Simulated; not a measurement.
# Relaxation around a Cs vacancy in CsHgF₃

A Cs vacancy in CsHgF₃, a crystal with space group Pm3̄m: charge state +1, in a supercell of 39 atoms. The atoms were relaxed with PBEsol.

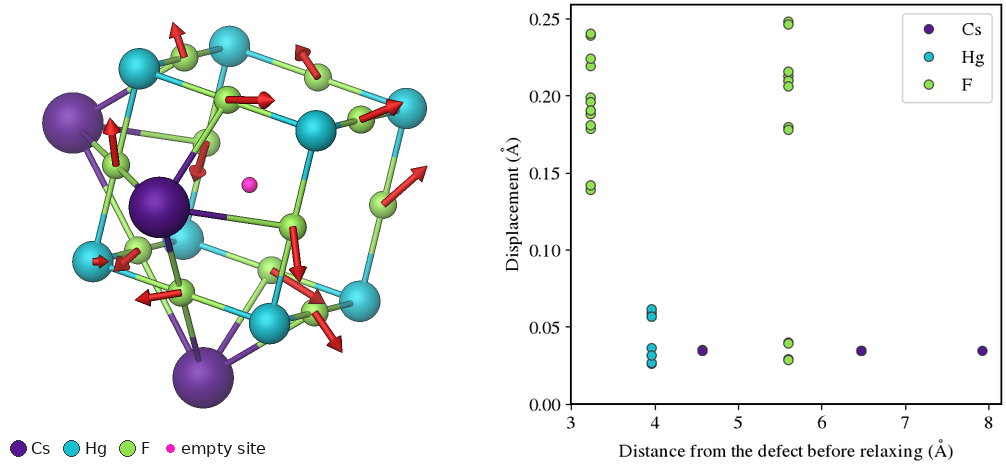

Left: the surroundings of the defect before relaxing, with arrows 6 times as long as the displacements. Right: how far each atom moves.

The nearest neighbours of the empty site are twelve F. Their distance from it grows from 3.23 to 3.36 Å on average. They don't all do so alike: afterwards they lie between 3.31 and 3.42 Å away. The largest displacement is 0.25 Å; beyond 4.6 Å, half the shortest distance between a defect and its periodic image, no atom moves by more than 0.25 Å.

The run (relaxation of atoms, PBEsol, Cs7Hg8F24, 39 atoms, charge +1, k-mesh 1×1×1, cutoff 420 eV) took 70 s on 4 threads of Arm Neoverse V2, shared host.
